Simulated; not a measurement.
# Direct or indirect: MgH2O2 sheet (P3m1)

```xyz
5
Lattice="3.4313 0.0000 0.0000 1.7157 2.9716 0.0000 0.0000 0.0000 29.0796" Properties=species:S:1:pos:R:3 pbc="T T T"
Mg    3.4313    1.9811   10.1960
O     0.0000    0.0000    8.9865
O     1.7157    0.9905   10.7766
H     0.0000    0.0000    8.0192
H     1.7157    0.9905    9.7869
```

Method: PBE, independent particles, without spin-orbit coupling, line width 0.05 eV (Gaussian). The band structure gives a fundamental gap of 3.79 eV. The spectrum of vertical transitions near the edge:

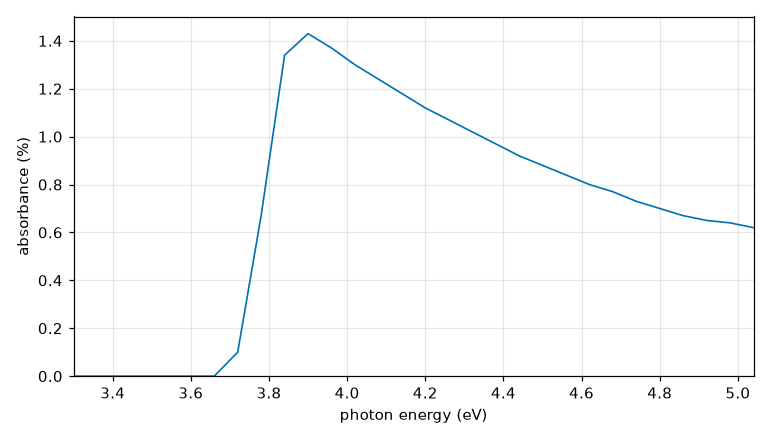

Problem. Is the gap direct or indirect, and about where do vertical transitions set in?

Solution. Direct: the band path has its least direct gap at the fundamental one, 3.79 eV, and the curves rise from there. Lines are broadened by 0.05 eV, which spreads the edge.

Note: cells built here by substitution need not match a known phase.

Wall times of the underlying runs (PBE, MgH2O2, 5 atoms, k-mesh 9×9×1, cutoff 420 eV), all on 4 threads of AMD EPYC 7R43 (Zen 3), shared host:

| run | dense mesh | wall time |
| --- | --- | --- |
| cell relaxation | – | 9.1 s |
| SCF and bands | – | 4.6 s |
| SCF and optical response | 12×12×1 | 15 s |

[Logs are printed without paths, hosts, clocks, repeated set-up lines and the standing remarks that a program may print on its own settings, such as how far it seeks lower states.]
